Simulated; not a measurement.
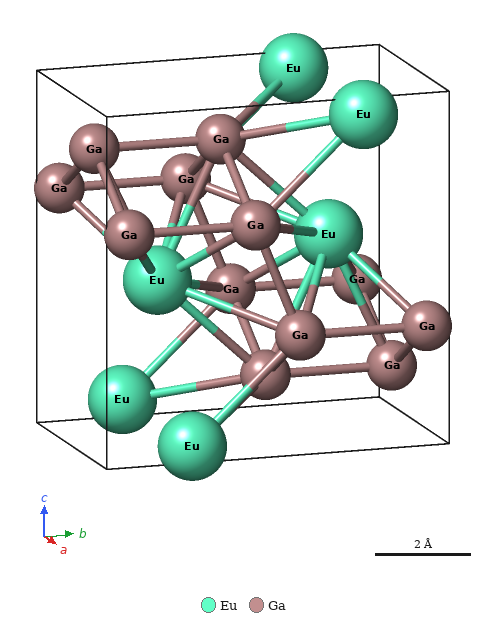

*The structure as given in the input (ball-and-stick view of the cell 2 times as large as that of the calculation, set on its symmetry axes, seen slightly off an axis). An atom can appear more than once, as a periodic image.*

Near neighbours in the periodic cell (some may lie outside the picture): Eu has 12 Ga at 3.16 to 3.47 Å; Ga has 6 Eu at 3.16 to 3.47 Å and 4 Ga at 2.66 to 2.82 Å.

Run report: EuGa2, geometry relaxation (part 1 of 3)

- system: EuGa2 (Imma, 6 atoms in the cell)
- method: DFT, PBE, plane waves, PAW, spin-polarised

The structure derives from an entry of the Crystallography Open Database. Figures and captions count atoms from 1; the log counts them from 0 in places.

The input:
```yaml
crystal:
  lattice:
    - [-2.33066734, 3.82541678, 3.83163738]
    - [2.33066734, -3.82541678, 3.83163738]
    - [2.33066734, 3.82541678, -3.83163738]
  atoms:
    - { symbol: Eu, position: [0.29762, 0.04762, 0.25], spin: 0.5 }
    - { symbol: Eu, position: [0.70238, 0.95238, 0.75], spin: 4.0 }
    - { symbol: Ga, position: [0.09523, 0.66088, 0.43435], spin: -0.5 }
    - { symbol: Ga, position: [0.72653, 0.66088, 0.06565], spin: 4.0 }
    - { symbol: Ga, position: [0.90477, 0.33912, 0.56565], spin: -1.0 }
    - { symbol: Ga, position: [0.27347, 0.33912, 0.93435], spin: 2.0 }
basis:
  ecutwfc: 420
kpoints:
  mp_grid: { grid: [8, 8, 8] }
hamiltonian:
  xc: pbe
scf:
  occupations: { method: tetrahedron_uncorrected }
  lower_state_search: "off"
output:
  forces: true
  eigenvalues: true
  stress: true
magnetization:
  spin_polarized: true
relax:
  adjacent_minimum: "off"
  f_tol: 0.005
  max_steps: 80
  cell: { stress_tol: 0.05 }
```

Hardware: 8 threads of Arm Neoverse V2, 24 GiB of memory available, shared host.

Launched with:
```bash
dft run input.yaml --threads 8 --pin off --max-ram 14336MiB --backend cpu --events-out ev --progress --plain --runs-dir out
```

What the program printed:
```
Warning: relax: with tetrahedron occupations the Hellmann–Feynman forces and the energy need not agree along the walk (scf.occupations.method in the input reference, under Limitations); prefer a smearing scheme for the relaxation and re-run the relaxed geometry with tetrahedron occupations for the final energies/DOS
Engine: dft, aarch64-unknown-linux-gnu
Pseudopotentials: kind: paw
Pseudopotential: Eu, paw, valence charge 17, recommended cutoff 420 eV (normal), Eu.paw
Pseudopotential: Ga, paw, valence charge 13, recommended cutoff 420 eV (normal), Ga.paw
Functional definition: PBE
  parameter kappa = 0.804
  parameter beta = 0.06672455060314922
  exchange = pbe_x(kappa = kappa, mu = beta*pi^2/3)
  correlation = pbe_c(beta = beta)
Crystal: 6 atoms, lattice volume = 136.648 Å³
Basis set: ecut = 420 eV, 2651 PW (Γ), exchange–correlation on 80×80×80 points (8 copies of the dense FFT grid, shifted against one another)
Bands: 59, of which v1, the nominal top of the filled ones, is band 43 counted from 1 (42 counted from 0)
Symmetry: 2 space group operations
Space group: Cm (ITA 8), of the structure as read, at distance tolerance 5.2e-5 Å
Magnetic group: BNS 8.32 (UNI 39), of the structure as read, at distance tolerance 5.2e-5 Å
k-points: 150 of 512 (time reversal used)
Non-local potential: Eu, projectors of the file, l = 0: 3, l = 1: 2, l = 2: 2, l = 3: 3
Non-local potential: Ga, projectors of the file, l = 0: 2, l = 1: 2, l = 2: 3, l = 3: 1
PAW form: soft (Blöchl's): semilocal exchange-correlation on the pseudo side does not see the compensation charge
PAW one-centre angular grid: Eu, 590 points (default); XC on 64 Gauss nodes
PAW one-centre angular grid: Ga, 590 points (default); XC on 64 Gauss nodes
Initial density: superposition of atomic densities (chi_scale 0.1, normalization cell)
Starting moments: Σ|m| = 12 μB on 6 of 6 sites
Initial wavefunctions: pseudopotential atomic-orbital guess
Functional: x = pbe(κ = 0.804, μ = 0.2195149727645171), c = pbe(β = 0.06672455060314922)
SCF iter   1: F=—  HF=-32654.915739 eV  |F-HF|=—  |Δ(HF+E_count)|=         —  Δρ=3.80e-1 (↑3.80e-1 ↓3.17e-1)  dr2=7.73e0  dr2_m=1.52e2  M=13.302 μB ∫|m|=13.539 μB  β_m=0.30  ethr=3.10e-3  ⟨swp⟩=6.1  Hψ=59047  notcnv=0  defer=20
preconditioner: auto → Kerker (q_TF=auto, 2.526 Å⁻¹)  [metal: no gap  n_scr=36 (ndim 8)  ℏωp=28.8 eV  f_vac=0.000]
spin=Collinear: Kerker preconditioning applied to the charge; magnetization (m = ρ↑ − ρ↓) channel mixes plain (no charge-response kernel on spin).
SCF iter   2: F=—  HF=-32663.208259 eV  |F-HF|=—  |Δ(HF+E_count)|=    8.29e0  Δρ=2.57e-1 (↑2.30e-1 ↓2.57e-1)  dr2=1.38e2  dr2_m=4.57e1  M=10.756 μB ∫|m|=10.882 μB  β_m=0.30  ethr=3.10e-3  ⟨swp⟩=4.5  Hψ=42419  notcnv=0  defer=1513
SCF iter   3: F=—  HF=-32663.658409 eV  |F-HF|=—  |Δ(HF+E_count)|=   4.50e-1  Δρ=2.46e-1 (↑2.46e-1 ↓2.02e-1)  dr2=4.17e0  dr2_m=6.24e1  M=13.903 μB ∫|m|=14.095 μB  β_m=0.30  ethr=3.10e-3  ⟨swp⟩=3.6  Hψ=45267  notcnv=0  defer=2071
SCF iter   4: F=—  HF=-32666.161558 eV  |F-HF|=—  |Δ(HF+E_count)|=    2.50e0  Δρ=1.84e-1 (↑1.84e-1 ↓1.47e-1)  dr2=2.40e0  dr2_m=3.41e1  M=14.067 μB ∫|m|=14.270 μB  β_m=0.30  ethr=3.10e-3  ⟨swp⟩=2.6  Hψ=22313  notcnv=0  defer=2015
SCF iter   5: F=—  HF=-32667.893065 eV  |F-HF|=—  |Δ(HF+E_count)|=    1.73e0  Δρ=1.58e-1 (↑1.58e-1 ↓1.05e-1)  dr2=3.59e1  dr2_m=1.52e1  M=12.896 μB ∫|m|=12.996 μB  β_m=0.30  ethr=2.79e-3  ⟨swp⟩=3.8  Hψ=32792  notcnv=0  defer=2018
SCF iter   6: F=—  HF=-32667.742900 eV  |F-HF|=—  |Δ(HF+E_count)|=   1.50e-1  Δρ=1.04e-1 (↑1.04e-1 ↓8.40e-2)  dr2=9.10e-1  dr2_m=1.09e1  M=14.069 μB ∫|m|=14.267 μB  β_m=0.30  ethr=2.79e-3  ⟨swp⟩=2.8  Hψ=27472  notcnv=0  defer=1977
SCF iter   7: F=—  HF=-32668.151960 eV  |F-HF|=—  |Δ(HF+E_count)|=   4.09e-1  Δρ=7.94e-2 (↑7.94e-2 ↓5.87e-2)  dr2=8.12e-1  dr2_m=5.93e0  M=14.090 μB ∫|m|=14.302 μB  β_m=0.30  ethr=1.06e-3  ⟨swp⟩=2.3  Hψ=21419  notcnv=0  defer=1926
SCF iter   8: F=—  HF=-32668.289274 eV  |F-HF|=—  |Δ(HF+E_count)|=   1.37e-1  Δρ=5.02e-2 (↑5.02e-2 ↓4.15e-2)  dr2=4.57e-1  dr2_m=2.57e0  M=14.016 μB ∫|m|=14.227 μB  β_m=0.30  ethr=9.44e-4  ⟨swp⟩=3.5  Hψ=22396  notcnv=0  defer=1907
Mixer restart at iter 8: flushing history
spin-set hold released at iteration 8 (site moments contracting): the magnetisation degrees of freedom join the quasi-Newton model from the next iteration; the mixer history was flushed
SCF iter   9: F=—  HF=-32668.385744 eV  |F-HF|=—  |Δ(HF+E_count)|=   9.65e-2  Δρ=3.47e-2 (↑3.47e-2 ↓2.92e-2)  dr2=6.42e-1  dr2_m=1.14e0  M=13.984 μB ∫|m|=14.193 μB  β_m=0.43  ethr=5.32e-4  ⟨swp⟩=4.1  Hψ=35941  notcnv=0  defer=1755
SCF iter  10: F=—  HF=-32668.650502 eV  |F-HF|=—  |Δ(HF+E_count)|=   2.65e-1  Δρ=4.88e-2 (↑4.88e-2 ↓1.69e-2)  dr2=3.77e0  dr2_m=9.06e-1  M=13.922 μB ∫|m|=14.103 μB  β_m=0.37  ethr=5.32e-4  ⟨swp⟩=4.3  Hψ=47202  notcnv=0  defer=1806
SCF iter  11: F=—  HF=-32668.596994 eV  |F-HF|=—  |Δ(HF+E_count)|=   5.35e-2  Δρ=3.37e-2 (↑3.37e-2 ↓6.81e-3)  dr2=9.31e-1  dr2_m=5.03e-1  M=14.162 μB ∫|m|=14.446 μB  β_m=0.26  ethr=5.32e-4  ⟨swp⟩=4.5  Hψ=48602  notcnv=0  defer=1785
SCF iter  12: F=—  HF=-32668.484994 eV  |F-HF|=—  |Δ(HF+E_count)|=   1.12e-1  Δρ=1.59e-2 (↑1.59e-2 ↓6.60e-4)  dr2=3.21e-1  dr2_m=8.06e-2  M=14.116 μB ∫|m|=14.398 μB  β_m=0.48  ethr=5.32e-4  ⟨swp⟩=3.3  Hψ=26017  notcnv=0  defer=1782
SCF iter  13: F=—  HF=-32668.455907 eV  |F-HF|=—  |Δ(HF+E_count)|=   2.91e-2  Δρ=9.49e-3 (↑9.49e-3 ↓4.79e-4)  dr2=1.20e-1  dr2_m=2.82e-2  M=14.084 μB ∫|m|=14.363 μB  β_m=0.45  ethr=3.73e-4  ⟨swp⟩=3.0  Hψ=20529  notcnv=0  defer=1805
SCF iter  14: F=—  HF=-32668.446862 eV  |F-HF|=—  |Δ(HF+E_count)|=   9.04e-3  Δρ=5.24e-3 (↑5.24e-3 ↓2.77e-4)  dr2=3.65e-2  dr2_m=8.91e-3  M=14.064 μB ∫|m|=14.344 μB  β_m=0.33  ethr=1.40e-4  ⟨swp⟩=2.9  Hψ=20464  notcnv=0  defer=1849
SCF iter  15: F=—  HF=-32668.443454 eV  |F-HF|=—  |Δ(HF+E_count)|=   3.41e-3  Δρ=9.41e-4 (↑9.41e-4 ↓9.89e-5)  dr2=1.36e-3  dr2_m=2.87e-4  M=14.042 μB ∫|m|=14.323 μB  β_m=0.52  ethr=4.25e-5  ⟨swp⟩=3.2  Hψ=21939  notcnv=0  defer=1843
SCF iter  16: F=—  HF=-32668.443434 eV  |F-HF|=—  |Δ(HF+E_count)|=   1.97e-5  Δρ=5.15e-4 (↑5.15e-4 ↓6.32e-5)  dr2=4.49e-4  dr2_m=8.47e-5  M=14.039 μB ∫|m|=14.318 μB  β_m=0.69  ethr=1.58e-6  ⟨swp⟩=3.2  Hψ=22406  notcnv=0  defer=1843
SCF iter  17: F=—  HF=-32668.443404 eV  |F-HF|=—  |Δ(HF+E_count)|=   3.00e-5  Δρ=7.66e-5 (↑7.66e-5 ↓2.81e-5)  dr2=1.42e-5  dr2_m=2.03e-6  M=14.036 μB ∫|m|=14.313 μB  β_m=0.76  ethr=5.22e-7  ⟨swp⟩=3.4  Hψ=23875  notcnv=0  defer=1850
SCF iter  18: F=—  HF=-32668.443406 eV  |F-HF|=—  |Δ(HF+E_count)|=   2.54e-6  Δρ=2.00e-5 (↑2.00e-5 ↓1.71e-5)  dr2=2.24e-6  dr2_m=4.88e-8  M=14.035 μB ∫|m|=14.313 μB  β_m=0.69  ethr=1.65e-8  ⟨swp⟩=3.3  Hψ=33271  notcnv=0  defer=1850
SCF iter  19: F=—  HF=-32668.443406 eV  |F-HF|=—  |Δ(HF+E_count)|=   1.08e-7  Δρ=7.72e-5 (↑7.72e-5 ↓8.12e-6)  dr2=9.79e-6  dr2_m=1.80e-6  M=14.035 μB ∫|m|=14.313 μB  β_m=0.69  ethr=2.60e-9  ⟨swp⟩=4.8  Hψ=33586  notcnv=0  defer=1850
SCF iter  20: F=—  HF=-32668.443406 eV  |F-HF|=—  |Δ(HF+E_count)|=   5.39e-7  Δρ=3.02e-5 (↑3.02e-5 ↓4.77e-6)  dr2=1.20e-6  dr2_m=2.83e-7  M=14.036 μB ∫|m|=14.313 μB  β_m=0.75  ethr=2.60e-9  ⟨swp⟩=5.0  Hψ=31428  notcnv=0  defer=1850
SCF iter  21: F=-32668.443406 eV  HF=-32668.443406 eV  |F-HF|=4.31e-8  |Δ(HF+E_count)|=   3.68e-8  Δρ=5.52e-6 (↑5.52e-6 ↓2.38e-6)  dr2=6.91e-8  dr2_m=1.04e-8  M=14.036 μB ∫|m|=14.313 μB  ethr=1.16e-10  ⟨swp⟩=3.9  Hψ=67696  notcnv=0
SCF 1 converged in 21 iterations: F = -32668.443406 eV  dr2 = 6.91e-8
  greatest PAW one-centre occupation: 1.000 electrons in one spin orbital (limit 2), on the Eu atom at site 1 (counted from 0), in its partial waves of l = 0
relax step   1: F+E_penalty+E_count = -32668.44340569 eV  Δ(F+E_penalty+E_count) = +0.000e0 eV  max|allowed force component| = 9.032e-2 eV/Å  Δτ_max = 0.0000 Å  P = -0.937 GPa  Ω = 136.648 Å³  (21 SCF iters, dr2 threshold 1.00e-7 eV, accepted)
Crystal: 6 atoms, lattice volume = 133.863 Å³
Basis set: ecut = 420 eV, 2607 PW (Γ), exchange–correlation on 80×80×80 points (8 copies of the dense FFT grid, shifted against one another)
Initial density: handed on by an earlier stage of this run
Starting moments: Σ|m| = 12 μB on 6 of 6 sites; this step starts from the density that it was given
Initial wavefunctions: those handed on with the density
iter 1 solved again at ethr=1.78e-5 eV; its pass at ethr=3.10e-3 eV (dr2=1.53e-2 eV) is discarded
```

Run time: the run behind this (6 atoms in its input) needed 4.9 min of wall time on 8 threads of Arm Neoverse V2. The machine was shared, and the program was a development build.
